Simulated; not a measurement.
SnO₂: single-point calculation

- system: SnO₂ (P6₃/mmc, 6 atoms in the cell)
- method: DFT r2SCAN, scalar-relativistic, plane waves, PAW, no spin polarisation

The structure derives from a Materials Project entry. Figures and captions count atoms from 1; the log counts them from 0 in places.

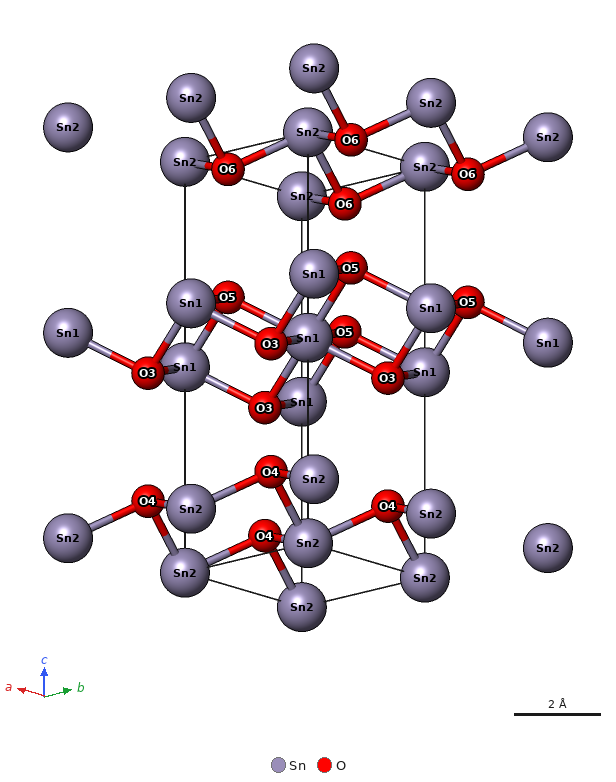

The structure (ball-and-stick view of the cell of the calculation, repeated 2 × 2 × 1, seen at an oblique angle; atoms are numbered from 1 in the order of the input). An atom can appear more than once, as a periodic image. Near neighbours in the periodic cell (some may lie outside the picture): Sn has 6 O at 2.12 Å; O has 3 Sn at 2.12 Å.

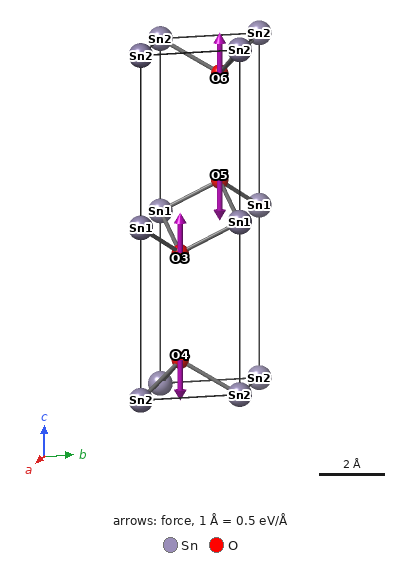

Forces on the atoms as pink arrows (ball-and-stick view of the cell of the calculation, seen slightly off an axis; atoms are numbered from 1 in the order of the input). The largest act on all 4 O atoms (0.63 eV/Å). The geometry is not a stationary point of this energy.

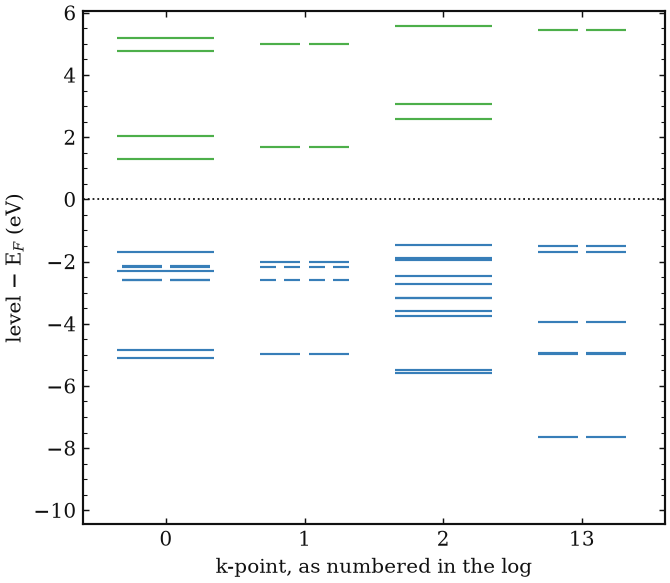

Kohn–Sham levels near the Fermi level (dotted) at the few k-points that the log prints; levels within 0.02 eV of each other stand side by side. Among these points the highest filled and lowest empty levels are 2.76 eV apart; the gap on the full mesh, 2.63 eV, has an edge at a point that isn't printed.

These pictures come from the run below.

**Input**
```yaml
crystal:
  lattice:
    - [3.2305756168, 0.0, 0.0]
    - [-1.6152878084, 2.797760553, 0.0]
    - [0.0, 0.0, 10.790562]
  atoms:
    - { symbol: Sn, position: [0.0, 0.0, 0.5] }
    - { symbol: Sn, position: [0.0, 0.0, 0.0] }
    - { symbol: O, position: [0.66666667, 0.33333333, 0.405862] }
    - { symbol: O, position: [0.66666667, 0.33333333, 0.094138] }
    - { symbol: O, position: [0.33333333, 0.66666667, 0.594138] }
    - { symbol: O, position: [0.33333333, 0.66666667, 0.905862] }
basis:
  ecutwfc: 500
kpoints:
  mp_grid: { grid: [6, 6, 2] }
hamiltonian:
  xc: r2scan
scf:
  occupations: { method: gaussian, width: 0.1 }
output:
  forces: true
  stress: true
  eigenvalues: true
```

Run as:
```bash
dft run input.yaml --threads 2 --pin off --max-ram 5120MiB --backend cpu --events-out ev --progress --plain --runs-dir out
```

**The program's output**
```
Engine: dft, aarch64-unknown-linux-gnu
Pseudopotentials: kind: paw
Pseudopotential: Sn, paw, valence charge 14, recommended cutoff 500 eV (meta_gga), Sn.paw
Pseudopotential: O, paw, valence charge 6, recommended cutoff 500 eV (meta_gga), O.paw
Functional definition: r2SCAN
  parameter k0 = 0.174
  parameter k1 = 0.065
  parameter a1 = 4.9479
  exchange = r2scan_x(k0 = k0, k1 = k1, a1 = a1)
  correlation = r2scan_c
Crystal: 6 atoms, lattice volume = 97.529 Å³
Basis set: ecut = 500 eV, 2445 PW (Γ), exchange–correlation on 96×96×320 points (64 copies of the dense FFT grid, shifted against one another)
Bands: 32, of which v1, the nominal top of the filled ones, is band 26 counted from 1 (25 counted from 0)
Symmetry: 24 space group operations
Space group: P63/mmc (ITA 194), of the structure as read, at distance tolerance 4.6e-5 Å
k-points: 14 of 72
Non-local potential: Sn, projectors of the file, l = 0: 2, l = 1: 2, l = 2: 2, l = 3: 2
Non-local potential: O, projectors of the file, l = 0: 2, l = 1: 2, l = 2: 1
PAW form: soft (Blöchl's): semilocal exchange-correlation on the pseudo side does not see the compensation charge
PAW frozen core: Sn, regenerated for the run's functional (the file was generated under x = pbe(κ = 0.804, μ = 0.2195149727645171), c = pbe(β = 0.06672455060314922))
PAW frozen core: O, regenerated for the run's functional (the file was generated under x = pbe(κ = 0.804, μ = 0.2195149727645171), c = pbe(β = 0.06672455060314922))
PAW one-centre angular grid: Sn, 590 points (default); XC on 249 of its mesh's 2787 points in the sphere
PAW one-centre angular grid: O, 302 points (default); XC on 160 Gauss nodes
Initial density: superposition of atomic densities (neutral atoms: chi_scale 0, normalization atom), corrected by the library's trained network
Initial wavefunctions: pseudopotential atomic-orbital guess
Functional: x = r2scan, c = r2scan; τ floored in thin density (d = 2e-4 eV/Å³)
SCF iter   1: F=—  HF=-14350.810161 eV  |F-HF|=—  |Δ(HF+E_count)|=         —  Δρ=9.23e-3  dr2=7.38e-2  dr2_τ=2.23e-1  ethr=1.77e-3  ⟨swp⟩=6.2  Hψ=1996  notcnv=0
preconditioner: auto → Resta (q_TF=auto, 2.457 Å⁻¹)  ε∞=2.9  [insulator: Δε(μ)=2.709 eV  Ē_g=19.673 eV  σ=0.100 eV  W_gap=1.00  n_scr=26 (ndim 8)  ℏωp=27.1 eV  f_vac=0.255  D(μ)=0.00/eV (n_scr^D=0)  ε∞_Penn≈2.9]
SCF iter   2: F=—  HF=-14350.918623 eV  |F-HF|=—  |Δ(HF+E_count)|=   1.08e-1  Δρ=5.23e-3  dr2=1.72e-2  dr2_τ=1.34e-3  ethr=1.42e-4  ⟨swp⟩=2.0  Hψ=842  notcnv=0  defer=26
SCF iter   3: F=—  HF=-14350.916822 eV  |F-HF|=—  |Δ(HF+E_count)|=   1.80e-3  Δρ=1.03e-3  dr2=1.17e-3  dr2_τ=1.58e-4  ethr=3.30e-5  ⟨swp⟩=2.5  Hψ=577  notcnv=0  defer=12
automatic band count: iteration 3 solves 31 bands in place of 32: the levels show a gap, and the empty bands left out lie too high to hold charge; the band table lists the bands solved (type scf.n_extra_bands for more)
SCF iter   4: F=—  HF=-14350.916758 eV  |F-HF|=—  |Δ(HF+E_count)|=   6.45e-5  Δρ=2.91e-4  dr2=6.98e-5  dr2_τ=5.39e-6  ethr=2.24e-6  ⟨swp⟩=2.1  Hψ=609  notcnv=0  defer=12
SCF iter   5: F=—  HF=-14350.916782 eV  |F-HF|=—  |Δ(HF+E_count)|=   2.42e-5  Δρ=1.24e-4  dr2=2.20e-5  dr2_τ=1.03e-6  ethr=1.34e-7  ⟨swp⟩=2.1  Hψ=659  notcnv=0  defer=12
SCF iter   6: F=—  HF=-14350.916780 eV  |F-HF|=—  |Δ(HF+E_count)|=   2.15e-6  Δρ=4.95e-5  dr2=3.21e-6  dr2_τ=7.76e-8  ethr=4.24e-8  ⟨swp⟩=2.9  Hψ=757  notcnv=0  defer=12
SCF iter   7: F=-14350.916780 eV  HF=-14350.916779 eV  |F-HF|=4.71e-8  |Δ(HF+E_count)|=   7.69e-8  Δρ=5.82e-6  dr2=4.44e-8  dr2_τ=1.75e-9  ethr=1.92e-10  ⟨swp⟩=9.6  Hψ=2429  notcnv=0
SCF 1 converged in 7 iterations: F = -14350.916780 eV  dr2 = 4.44e-8
  greatest PAW one-centre occupation: 0.995 electrons in one spin orbital (limit 2), on the Sn atom at site 1 (counted from 0), in its partial waves of l = 2
SCF converged after 7 iterations
Free energy (F): -14350.916780 eV
Harris-Foulkes:  -14350.916779 eV  (|F-HF|=4.71e-8)
Internal energy: -14350.916780 eV  (E = F + TS)
E sigma→0 (E₀):  -14350.916780 eV
Fermi energy:    5.453724 eV
--- Per-component energies (eV) ---
  E_band       = -385.959691
  E_kinetic    = 1077.148849
  E_local      = -4924.308839  (includes V_loc(G=0)·N_el)
  E_nonlocal   = 129.495603
  E_hartree    = 2411.638847
  E_xc         = -1034.825703
  E_vxc        = -622.329451  (∫ρ·V_xc dr)
  E_paw        = -8980.634898  (= ΣΔE_a)
  E_vpaw       = -909.545686  (= ΣTr[D̂ρ^β])
  E_aug_tail   = 0.003896  (compensation charges beyond the density's cutoff)
  E_vtau       = 40.289650  (kinetic-family band-sum trace: ∫τ·v_τ [+ j·A + Jᵃ·Aᵃ] dr)
  E_ewald      = -3030.777412
  E_core_change = 1.342876  (= ΣΔE_core)
  E_smearing   = -0.000000  (= −TS)
  E_closure    = -0.000000  (closes the sum)
  Σ components = -14350.916780   (vs F -14350.916780, Δ=0.00e0)
--- Forces (eV/Å), atoms counted from 1 ---
  atom   1  Sn     0.00000000     0.00000000     0.00000000
  atom   2  Sn     0.00000000    -0.00000000     0.00000000
  atom   3  O     -0.00000000    -0.00000000     0.63069288
  atom   4  O      0.00000000    -0.00000000    -0.63069288
  atom   5  O      0.00000000     0.00000000    -0.63069288
  atom   6  O      0.00000000     0.00000000     0.63069288
  max |Σ_I F_I| component: 1.11e-16 eV/Å
--- Stress (GPa, compression-positive) ---
       -7.183989       0.000000       0.000000
        0.000000      -7.183989       0.000000
        0.000000       0.000000      -3.913820
  P = ⅓ Tr σ = -6.0939 GPa (-60.939 kbar)
--- Band table (eV; the first three rows and the last of 14) ---
  k-point 0: bands = ["-16.4854", "-16.4842", "-16.2375", "-16.2375", "-16.2375", "-16.2375", "-16.0510", "-16.0510", "-16.0510", "-16.0510", "-14.6098", "-14.5831", "-13.0616", "-13.0197", "0.3492", "0.6109", "2.8493", "2.8493", "2.8723", "2.8723", "3.1630", "3.2806", "3.2806", "3.3043", "3.3043", "3.7647", "6.7631", "7.4866", "10.2180", "10.6524", "14.8420"]
  k-point 1: bands = ["-16.4848", "-16.4848", "-16.2375", "-16.2375", "-16.2375", "-16.2375", "-16.0510", "-16.0510", "-16.0510", "-16.0510", "-14.5967", "-14.5967", "-13.0405", "-13.0405", "0.4716", "0.4716", "2.8605", "2.8605", "2.8605", "2.8605", "3.2928", "3.2928", "3.2928", "3.2928", "3.4552", "3.4552", "7.1280", "7.1280", "10.4445", "10.4445", "14.9609"]
  k-point 2: bands = ["-16.5196", "-16.5179", "-16.3437", "-16.3429", "-16.1864", "-16.1864", "-16.0934", "-16.0933", "-16.0499", "-16.0498", "-14.4366", "-14.4102", "-12.6449", "-12.6062", "-0.1405", "-0.0248", "1.6910", "1.8727", "2.2746", "2.2974", "2.7332", "2.9875", "3.4925", "3.5208", "3.5733", "4.0023", "8.0415", "8.5126", "11.0210", "11.6084", "13.9555"]
  k-point 13: bands = ["-16.7467", "-16.7467", "-16.7441", "-16.7441", "-16.0725", "-16.0725", "-16.0725", "-16.0725", "-16.0524", "-16.0524", "-12.4050", "-12.4050", "-12.3802", "-12.3802", "-2.2039", "-2.2039", "0.4917", "0.4917", "0.5197", "0.5197", "1.4942", "1.4942", "3.7504", "3.7504", "3.9683", "3.9683", "10.9001", "10.9001", "14.5011", "14.5011", "15.0558"]
```

**Results in brief**

```json
{"quantity": "outcome", "value": "converged"}
{"quantity": "space group (tolerance 0.01 Å)", "value": "P6₃/mmc (194)"}
{"quantity": "electrons treated", "value": "52"}
{"quantity": "free energy", "value": "−14350.9168 eV"}
{"quantity": "Fermi energy", "value": "5.454 eV"}
{"quantity": "gap on the k-point mesh", "value": "2.63 eV"}
{"quantity": "pressure", "value": "−6.09 GPa"}
{"quantity": "largest force (length of the vector)", "value": "0.631 eV/Å"}
{"quantity": "hardware", "value": "2 threads of Arm Neoverse V1, 24 GiB of memory available, shared host"}
{"quantity": "wall time", "value": "4.1 s (CPU time 7.4 s)"}
{"quantity": "peak memory", "value": "0.56 GiB"}
```

**Remarks**

The cell is under a tension of 6.1 GPa at this level, so it is not at its equilibrium volume.
